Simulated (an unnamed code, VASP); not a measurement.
## GaP: VASP beside the unnamed code

Wanted: the spread between two codes on one cell, functional and k mesh.

Method: plane waves, with VASP 6.6.1 beside it; relaxation of cell and atoms at r2SCAN, in the unnamed code.

## 1. The structure

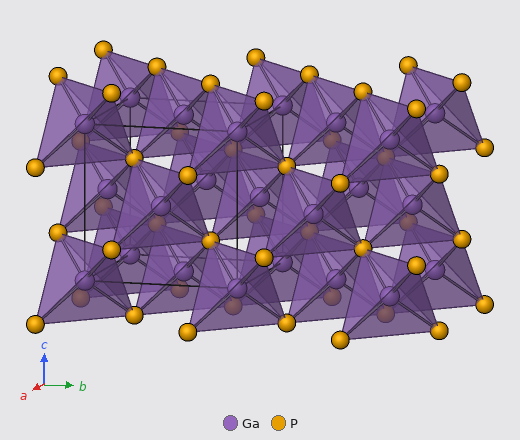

The starting structure, seen slightly off an axis (gallium purple, phosphorus orange). 1×2×1 cells are drawn. This picture shows the conventional cell, with its axes. Some periodic images of atoms are drawn too.

## 2. VASP: relaxation of cell and atoms, r2SCAN

The relaxed volume is the usual yardstick between codes: its relative difference is about their pressure difference at one cell divided by the bulk modulus.

Lines of VASP's logs that name or quote its potential files are left out.

INCAR reads:

```
SYSTEM = GaP
PREC = Accurate
ENCUT = 500
EDIFF = 1E-07
NELM = 100
ISMEAR = 0
SIGMA = 0.03
LREAL = .FALSE.
ALGO = Normal
METAGGA = R2SCAN
LASPH = .TRUE.
NBANDS = 15
LORBIT = 11
LWAVE = .FALSE.
LCHARG = .FALSE.
KPAR = 4
IBRION = 2
NSW = 50
ISIF = 3
EDIFFG = -0.002
```

POSCAR reads:

```
GaP
1.0
    0.0000000000      2.7250508193      2.7250508193
    2.7250508193      0.0000000000      2.7250508193
    2.7250508193      2.7250508193      0.0000000000
Ga P
1 1
Direct
    0.0000000000      0.0000000000      0.0000000000
    0.7500000000      0.7500000000      0.7500000000
```

KPOINTS reads:

```
Automatic mesh
0
Gamma
8 8 8
0 0 0
```

PAW data sets: Ga_d and P (PBE family, release 64).

Launch:

```bash
> mpirun -np 4 vasp_std
```

Numbers of over 12 decimals in the logs are rounded to 6 here.

The program printed:

```text
[banner, memory and clock lines left out]
running    4 mpi-ranks, on    1 nodes
 distrk:  each k-point on    1 cores,    4 groups
 distr:  one band on    1 cores,    1 groups

 POSCAR found type information on POSCAR GaP
 POSCAR found :  2 types and       2 ions
|                                                                             |
|               ----> ADVICE to this user running VASP <----                  |
|                                                                             |
|     You enforced a specific xc type in the INCAR file but a different       |
|     [... a line on the potential file left out ...]
|     I HOPE YOU KNOW WHAT YOU ARE DOING!                                     |
|                                                                             |

 LDA part: xc-table for (None), standard interpolation
 POSCAR, INCAR and KPOINTS ok, starting setup
 FFT: planning ... GRIDC
 FFT: planning ... GRID_SOFT
 FFT: planning ... GRID
 WAVECAR not read
 entering main loop
       N       E                     dE             d eps       ncg     rms          rms(c)
DAV:   1     0.689841676340E+02    0.68984E+02   -0.93292E+03   902   0.177E+03
DAV:   2    -0.172712377358E+02   -0.86255E+02   -0.82412E+02   961   0.324E+02
DAV:   3    -0.236353700131E+02   -0.63641E+01   -0.63439E+01  1122   0.706E+01
DAV:   4    -0.237388186193E+02   -0.10345E+00   -0.10343E+00  1073   0.985E+00
DAV:   5    -0.237404921821E+02   -0.16736E-02   -0.16734E-02  1144   0.106E+00    0.483E+00
DAV:   6    -0.214663863993E+02    0.22741E+01   -0.60808E-01  1141   0.155E+01    0.311E+00
DAV:   7    -0.214579938552E+02    0.83925E-02   -0.21591E-01  1059   0.397E+00    0.166E+00
DAV:   8    -0.214623960812E+02   -0.44022E-02   -0.99569E-03  1059   0.830E-01    0.711E-01
DAV:   9    -0.214626789351E+02   -0.28285E-03   -0.19994E-03  1010   0.454E-01    0.766E-02
DAV:  10    -0.214626658831E+02    0.13052E-04   -0.15219E-04  1144   0.965E-02    0.367E-02
DAV:  11    -0.214626647046E+02    0.11785E-05   -0.20089E-05  1017   0.416E-02    0.611E-03
DAV:  12    -0.214626628485E+02    0.18561E-05   -0.17907E-06  1159   0.114E-02    0.274E-03
DAV:  13    -0.214626636253E+02   -0.77683E-06   -0.29159E-07  1074   0.826E-03    0.134E-03
DAV:  14    -0.214626640157E+02   -0.39038E-06   -0.20758E-08   631   0.150E-03    0.871E-04
DAV:  15    -0.214626639875E+02    0.28221E-07   -0.16059E-08   568   0.292E-03
   1 F= -.21462664E+02 E0= -.21462664E+02  d E =-.214627E+02
 curvature:   0.00 expect dE= 0.000E+00 dE for cont linesearch  0.000E+00
 trial: gam= 0.00000 g(F)=  0.554E-44 g(S)=  0.557E-07 ort = 0.000E+00 (trialstep = 0.100E+01)
 search vector abs. value=  0.558E-07
 reached required accuracy - stopping structural energy minimisation
```

OUTCAR, selected parts (step 2):

```text
ion  position               nearest neighbor table
   1  0.000  0.000  0.000-   2 2.36   2 2.36   2 2.36   2 2.36
   2  0.750  0.750  0.750-   1 2.36   1 2.36   1 2.36   1 2.36

  LATTYP: Found a face centered cubic cell.
 ALAT       =     5.4501016386

 Subroutine GETGRP returns: Found 24 space group operations
 (whereof 24 operations were pure point group operations)

The static configuration has the point symmetry T_d .

 Found     29 irreducible k-points:

   k-points           NKPTS =     29   k-points in BZ     NKDIM =     29   number of bands    NBANDS=     15

   dimension x,y,z NGX =    28 NGY =   28 NGZ =   28
   dimension x,y,z NGXF=    56 NGYF=   56 NGZF=   56

   ENCUT  =  500.0 eV  36.75 Ry    6.06 a.u.   7.03  7.03  7.03*2*pi/ulx,y,z

   NELECT =      18.0000    total number of electrons

 k-points in reciprocal lattice and weights: Automatic mesh
   0.00000000  0.00000000  0.00000000       0.002
   0.12500000  0.00000000  0.00000000       0.016
   0.25000000  0.00000000  0.00000000       0.016
   0.37500000  0.00000000  0.00000000       0.016
   0.50000000  0.00000000  0.00000000       0.008
   0.12500000  0.12500000  0.00000000       0.012
   0.25000000  0.12500000  0.00000000       0.047
   0.37500000  0.12500000  0.00000000       0.047
   0.50000000  0.12500000  0.00000000       0.047
[...]
-0.37500000  0.50000000  0.12500000       0.023
  -0.25000000  0.50000000  0.25000000       0.012

 average (electrostatic) potential at core
       1 -70.1827       2 -86.4534

 E-fermi :   4.6188

 k-point     1 :       0.0000    0.0000    0.0000
  band No.  band energies     occupation
    ...
      5     -10.4114      2.00000
      6      -8.5590      2.00000
      7       4.4643      2.00000
      8       4.4643      2.00000
      9       4.4643      2.00000
     10       6.8103      0.00000
     11       8.6550      0.00000
     12       8.6552      0.00000
     13       8.6552      0.00000
     14      13.9280      0.00000
    ...

 k-point     2 :       0.1250    0.0000    0.0000
  band No.  band energies     occupation
    ...
      5     -10.4114      2.00000
      6      -8.3454      2.00000
      7       2.8391      2.00000
      8       4.2258      2.00000
      9       4.2259      2.00000
     10       7.3498      0.00000
     11       9.0216      0.00000
     12       9.0217      0.00000
     13       9.3284      0.00000
     14      14.1111      0.00000
    ...

 k-point     3 :       0.2500    0.0000    0.0000
  band No.  band energies     occupation
    ...
      5     -10.4101      2.00000
      6      -7.7428      2.00000
      7       0.4979      2.00000
      8       3.7738      2.00000
      9       3.7738      2.00000
     10       7.0072      0.00000
     11       9.5529      0.00000
     12       9.5529      0.00000
     13      11.3504      0.00000
     14      13.9369      0.00000
    ...

  Total        0.0008777      0.0008777      0.0008777      0.0000000      0.0000000      0.0000000
  in kB        0.0347459      0.0347459      0.0347459      0.0000000      0.0000000      0.0000000
  external PRESSURE =       0.0347459 kB  Pullay stress =       0.0000000 kB

  energy-cutoff  :      500.00
  volume of cell :       40.47
      direct lattice vectors                 reciprocal lattice vectors
     0.000000000  2.725050819  2.725050819    -0.183482817  0.183482817  0.183482817
     2.725050819  0.000000000  2.725050819     0.183482817 -0.183482817  0.183482817
     2.725050819  2.725050819  0.000000000     0.183482817  0.183482817 -0.183482817

 POSITION                                       TOTAL-FORCE (eV/Angst)
 -----------------------------------------------------------------------------------
      0.00000      0.00000      0.00000         0.000000      0.000000     -0.000000
      4.08758      4.08758      4.08758        -0.000000     -0.000000      0.000000
 -----------------------------------------------------------------------------------
    total drift:                                0.000003      0.000003      0.000003

  FREE ENERGIE OF THE ION-ELECTRON SYSTEM (eV)
  ---------------------------------------------------
  free  energy   TOTEN  =       -21.4626639875 eV

  energy  without entropy=      -21.4626639875  energy(sigma->0) =      -21.46266399

 reached required accuracy - stopping structural energy minimisation

 total charge
# of ion       s       p       d       tot
------------------------------------------
    1        0.831   0.847  10.018  11.696
    2        1.009   1.542   0.000   2.550
--------------------------------------------------
tot          1.840   2.389  10.018  14.247

[... 3 further parts left out ...]
```

CONTCAR:

```
GaP
   1.00000000000000
     0.0000000000000000    2.7250508192999998    2.7250508192999998
     2.7250508192999998    0.0000000000000000    2.7250508192999998
     2.7250508192999998    2.7250508192999998    0.0000000000000000
  Ga              P
     1     1
Direct
     0.0000000000000000    0.0000000000000000    0.0000000000000000
     0.7500000000000000    0.7500000000000000    0.7500000000000000
```

## 3. The unnamed code: relaxation of cell and atoms, r2SCAN

The unnamed code runs on its default PAW (the set named soft_2) files.

The same cell, functional, mesh and smearing now go to the unnamed code, which takes its cutoff from its data sets.

input.yaml reads:

```yaml
crystal:
  lattice:
    - [0.0, 2.7250508193, 2.7250508193]
    - [2.7250508193, 0.0, 2.7250508193]
    - [2.7250508193, 2.7250508193, 0.0]
  atoms:
    - { symbol: Ga, position: [0.0, 0.0, 0.0] }
    - { symbol: P, position: [0.75, 0.75, 0.75] }
hamiltonian:
  xc: r2scan
  pseudopotentials: { kind: paw }
kpoints:
  mp_grid: { grid: [8, 8, 8] }
scf:
  occupations: { method: gaussian, width: 0.03 }
relax:
  f_tol: 0.01
  max_steps: 60
  cell: { stress_tol: 0.05 }
output:
  forces: true
  stress: true
  write_density: true
  write_potential: true
  elf: true
  volumetric_format: npy
```

Launch:

```bash
> dft run input.yaml --threads 4 --pin off --max-ram 9216MiB --backend cpu --events-out ev --progress --plain --runs-dir out
```

The program printed:

```text
Engine: dft, aarch64-unknown-linux-gnu
Pseudopotentials: kind: paw
Pseudopotential: Ga, paw, valence charge 13, recommended cutoff 500 eV (meta_gga), Ga.paw
Pseudopotential: P, paw, valence charge 5, recommended cutoff 500 eV (meta_gga), P.paw
Functional definition: r2SCAN
  parameter k0 = 0.174
  parameter k1 = 0.065
  parameter a1 = 4.9479
  exchange = r2scan_x(k0 = k0, k1 = k1, a1 = a1)
  correlation = r2scan_c
Crystal: 2 atoms, lattice volume = 40.472 Å³
Basis set: ecut = 500 eV, 965 PW (Γ), exchange–correlation on 120×120×120 points (64 copies of the dense FFT grid, shifted against one another)
Bands: 13, of which v1, the nominal top of the filled ones, is band 9 counted from 1 (8 counted from 0)
Symmetry: 24 space group operations
Space group: F-43m (ITA 216), of the structure as read, at distance tolerance 3.4e-5 Å
k-points: 29 of 512 (time reversal used)
Non-local potential: Ga, projectors of the file, l = 0: 2, l = 1: 2, l = 2: 3, l = 3: 1
Non-local potential: P, projectors of the file, l = 0: 2, l = 1: 2, l = 2: 2
PAW form: soft (Blöchl's): semilocal exchange-correlation on the pseudo side does not see the compensation charge
PAW frozen core: Ga, regenerated for the run's functional (the file was generated under x = pbe(κ = 0.804, μ = 0.219515), c = pbe(β = 0.066725))
PAW frozen core: P, regenerated for the run's functional (the file was generated under x = pbe(κ = 0.804, μ = 0.219515), c = pbe(β = 0.066725))
PAW one-centre angular grid: Ga, 590 points (default); XC on 160 Gauss nodes
PAW one-centre angular grid: P, 302 points (default); XC on 160 Gauss nodes
Initial density: superposition of atomic densities (neutral atoms: chi_scale 0, normalization atom), corrected by the library's trained network
Initial wavefunctions: pseudopotential atomic-orbital guess
Functional: x = r2scan, c = r2scan; τ floored in thin density (d = 2e-4 eV/Å³)
SCF iter   1: F=—  HF=-4550.473669 eV  |F-HF|=—  |Δ(HF+E_count)|=         —  Δρ=8.76e-3  dr2=1.84e-2  dr2_τ=7.37e-3  ethr=1.77e-3  ⟨swp⟩=6.1  Hψ=2526  notcnv=0
preconditioner: auto → none  [insulator: Δε(μ)=1.828 eV  Ē_g=16.402 eV  σ=0.030 eV  W_gap=1.00  n_scr=14 (ndim 8)  ℏωp=24.8 eV  f_vac=0.013  D(μ)=0.00/eV (n_scr^D=0)  ε∞_Penn≈3.3]
SCF iter   2: F=—  HF=-4550.484163 eV  |F-HF|=—  |Δ(HF+E_count)|=   1.05e-2  Δρ=2.32e-3  dr2=3.09e-3  dr2_τ=9.72e-5  ethr=1.02e-4  ⟨swp⟩=3.0  Hψ=1075  notcnv=0
SCF iter   3: F=—  HF=-4550.482628 eV  |F-HF|=—  |Δ(HF+E_count)|=   1.54e-3  Δρ=1.72e-3  dr2=5.13e-4  dr2_τ=7.42e-6  ethr=1.72e-5  ⟨swp⟩=2.0  Hψ=754  notcnv=0
SCF iter   4: F=—  HF=-4550.482860 eV  |F-HF|=—  |Δ(HF+E_count)|=   2.31e-4  Δρ=2.43e-4  dr2=4.13e-5  dr2_τ=4.95e-7  ethr=2.85e-6  ⟨swp⟩=2.9  Hψ=634  notcnv=0
SCF iter   5: F=—  HF=-4550.482851 eV  |F-HF|=—  |Δ(HF+E_count)|=   8.81e-6  Δρ=8.39e-5  dr2=2.46e-6  dr2_τ=2.92e-8  ethr=2.30e-7  ⟨swp⟩=2.0  Hψ=468  notcnv=0
SCF iter   6: F=-4550.482850 eV  HF=-4550.482850 eV  |F-HF|=6.03e-8  |Δ(HF+E_count)|=   6.18e-7  Δρ=9.68e-6  dr2=3.78e-8  dr2_τ=3.45e-9  ethr=5.56e-10  ⟨swp⟩=9.9  Hψ=2829  notcnv=0
SCF 1 converged in 6 iterations: F = -4550.482850 eV  dr2 = 3.78e-8
  greatest PAW one-centre occupation: 0.993 electrons in one spin orbital (limit 2), on the Ga atom at site 0 (counted from 0), in its partial waves of l = 2
relax step   1: F+E_penalty+E_count = -4550.48285012 eV  Δ(F+E_penalty+E_count) = +0.000e0 eV  max|allowed force component| = 2.591e-16 eV/Å  Δτ_max = 0.0000 Å  P = +0.062 GPa  Ω = 40.472 Å³  (6 SCF iters, dr2 threshold 1.00e-7 eV, accepted)
[...]
relax step   2: F+E_penalty+E_count = -4550.48284954 eV  Δ(F+E_penalty+E_count) = +5.765e-7 eV  max|allowed force component| = 6.939e-17 eV/Å  Δτ_max = 0.0000 Å  P = +0.016 GPa  Ω = 40.493 Å³  energy of the carried Pulay correction = -5.788e-6 eV  (4 SCF iters, dr2 threshold 9.71e-9 eV, accepted)
[...]
relax step   3: F+E_penalty+E_count = -4550.48285358 eV  Δ(F+E_penalty+E_count) = -4.037e-6 eV  max|allowed force component| = 3.932e-17 eV/Å  Δτ_max = 0.0000 Å  P = +0.017 GPa  Ω = 40.493 Å³  stress off target by 1.66e-2 GPa  SCF on the basis re-selected at this cell (its energy is not comparable with the rows above)  (6 SCF iters)
basis re-selected at this cell: Δ(F+E_penalty+E_count) = -4.037e-6 eV, ΔP = +0.000 GPa vs the last step (what re-selecting the basis moved, of the pressure what is left beyond the Pulay correction that the steps carried, after the strain that the cell walked since its last selection, with what the two solves' SCF thresholds leave and, on support functions, any second-order correction that the steps lacked; it is no m [...]
SCF converged after 6 iterations
Free energy (F): -4550.482854 eV
Harris-Foulkes:  -4550.482854 eV  (|F-HF|=1.00e-11)
Internal energy: -4550.482854 eV  (E = F + TS)
E sigma→0 (E₀):  -4550.482854 eV
Fermi energy:    7.843179 eV
--- Per-component energies (eV) ---
  E_band       = -67.682989
  E_kinetic    = 185.472140
  E_local      = -2202.898437  (includes V_loc(G=0)·N_el)
  E_nonlocal   = 460.450614
  E_hartree    = 1020.562236
  E_xc         = -120.985193
  E_vxc        = -124.827575  (∫ρ·V_xc dr)
  E_paw        = -2579.826636  (= ΣΔE_a)
  E_vpaw       = -433.019367  (= ΣTr[D̂ρ^β])
  E_aug_tail   = -0.000042  (compensation charges beyond the density's cutoff)
  E_vtau       = 6.015280  (kinetic-family band-sum trace: ∫τ·v_τ [+ j·A + Jᵃ·Aᵃ] dr)
  E_ewald      = -1312.513624
  E_core_change = -0.743912  (= ΣΔE_core)
  E_smearing   = -0.000000  (= −TS)
  E_closure    = -0.000000  (closes the sum)
  Σ components = -4550.482854   (vs F -4550.482854, Δ=0.00e0)
--- Forces (eV/Å), atoms counted from 1 ---
  atom   1  Ga    -0.00000000    -0.00000000     0.00000000
  atom   2  P     -0.00000000     0.00000000    -0.00000000
  max |Σ_I F_I| component: 4.16e-17 eV/Å
--- Stress (GPa, compression-positive) ---
        0.016594      -0.000000      -0.000000
       -0.000000       0.016594       0.000000
       -0.000000       0.000000       0.016594
  P = ⅓ Tr σ = 0.0166 GPa (0.166 kbar)
--- Band table (eV; the first three rows and the last of 29) ---
  k-point 0: bands = [... 5 lower, -6.1276, 6.8959, 6.8959, 6.8959, 9.2586, 11.0690, 11.0690, 11.0690]
  k-point 1: bands = [... 5 lower, -5.9140, 5.2718, 6.6570, 6.6570, 9.7876, 11.4351, 11.4351, 11.7541]
  k-point 2: bands = [... 5 lower, -5.3118, 2.9295, 6.2042, 6.2042, 9.4399, 11.9648, 11.9648, 13.7839]
  k-point 28: bands = [... 5 lower, -2.9375, 0.1584, 3.1849, 3.3547, 11.9288, 12.1897, 13.4373, 13.4789]
--- Relaxed structure (2 steps of the walk, 2 accepted, 1 SCFs on fresh bases) ---
  F+E_penalty+E_count = -4550.48285358 eV   max|allowed force component| = 3.932e-17 eV/Å   (the final SCF, on the basis selected at the relaxed cell)
  cell:  # Å, volume = 40.4929 Å³
    - [0, 2.725523, 2.725523]
    - [2.725523, 0, 2.725523]
    - [2.725523, 2.725523, 0]
  atoms:
    - { symbol: Ga, position: [0, 0, 0] }
    - { symbol: P, position: [0.750000, 0.750000, 0.750000] }
```

Elapsed: 3.4 s, on 4 threads of Arm Neoverse V1, shared host; peak memory 0.42 GiB.

## 4. Comparison

Known differences besides the PAW data sets themselves: VASP keeps PBE cores, the unnamed code makes them for the functional; both relaxations stop at a tolerance, which leaves soft axes loose, and VASP keeps its plane-wave basis; the unnamed code adds a Pulay correction to the stress that steers its cell, VASP none. Total energies have different zeros and are not compared.

The two programs side by side:

| quantity | unnamed code | VASP | difference |
| --- | --- | --- | --- |
| volume (Å³) | 40.49 | 40.47 | +0.05 % |
| edge a after relaxation, in the typed setting (Å) | 3.854 | 3.854 | +0.02 % |

The walks stopped with 0.02 GPa left in the unnamed code and 0.00 GPa in VASP; each walk ends within a tolerance, so the volume difference is uncertain by about these residues over the bulk modulus, most in soft cells.

## 5. Outcome

```
difference in volume (relaxation of cell and atoms, r2SCAN) : 0.052 %
```

What this shows: The difference in volume is 0.052 % (relaxation of cell and atoms, r2SCAN), within the 1.2 % picked in this series as the mark of a large difference, as far as the stopping tolerances let one tell. How closely two codes agree says nothing of how well the functional describes the real material.

[Lines on the potential files, build, host, timing and source positions are cut from VASP's logs without a mark.]

[Logs are printed without paths, hosts, clocks, repeated set-up lines and the standing remarks that a program may print on its own settings, such as how far it seeks lower states.]

[Hosts, paths, dates, database ids (printed as entryN), source tags and the programs' standing remarks are cut or masked in the printed files.]
